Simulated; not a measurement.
# Which axis? Three views of Cs₂O₂

Cs₂O₂ in the orthorhombic space group Immm, with a = 4.188 Å, b = 6.207 Å and c = 7.299 Å. This is the relaxed structure, by LDA.

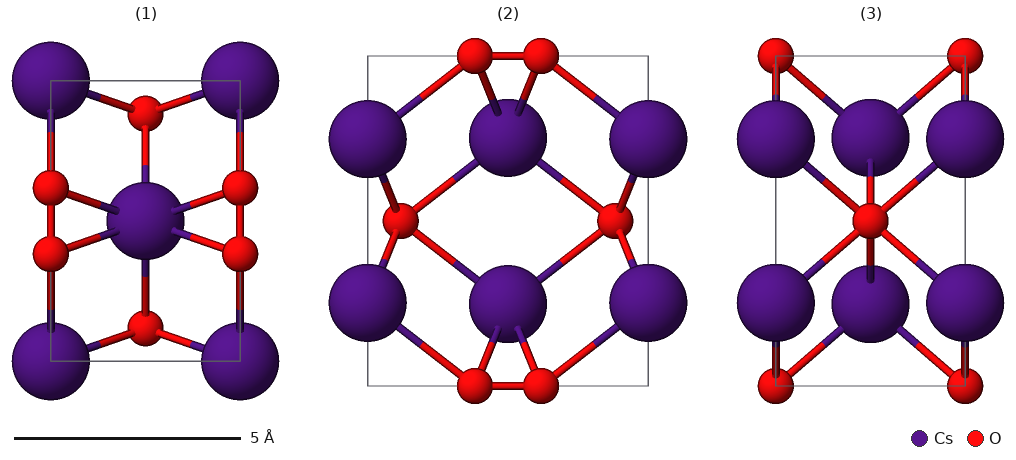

**Panel (1) looks down which axis?** Down c: its outline is spanned by a and b (4.19 by 6.21 Å), which the scale bar confirms.

**Panel (2) looks down which axis?** Down a: its outline is spanned by b and c (6.21 by 7.30 Å), which the scale bar confirms.

**Panel (3) looks down which axis?** Down b: its outline is spanned by a and c (4.19 by 7.30 Å), which the scale bar confirms.

Atoms that lie behind one another merge in such a view: the 20 balls drawn show at 12 places down a, 11 places down b and 11 places down c.

Measured cost: 36 s on 4 threads of Arm Neoverse N1, shared host (cell relaxation, LDA, CsO, 4 atoms, k-mesh 8×8×8, cutoff 420 eV).
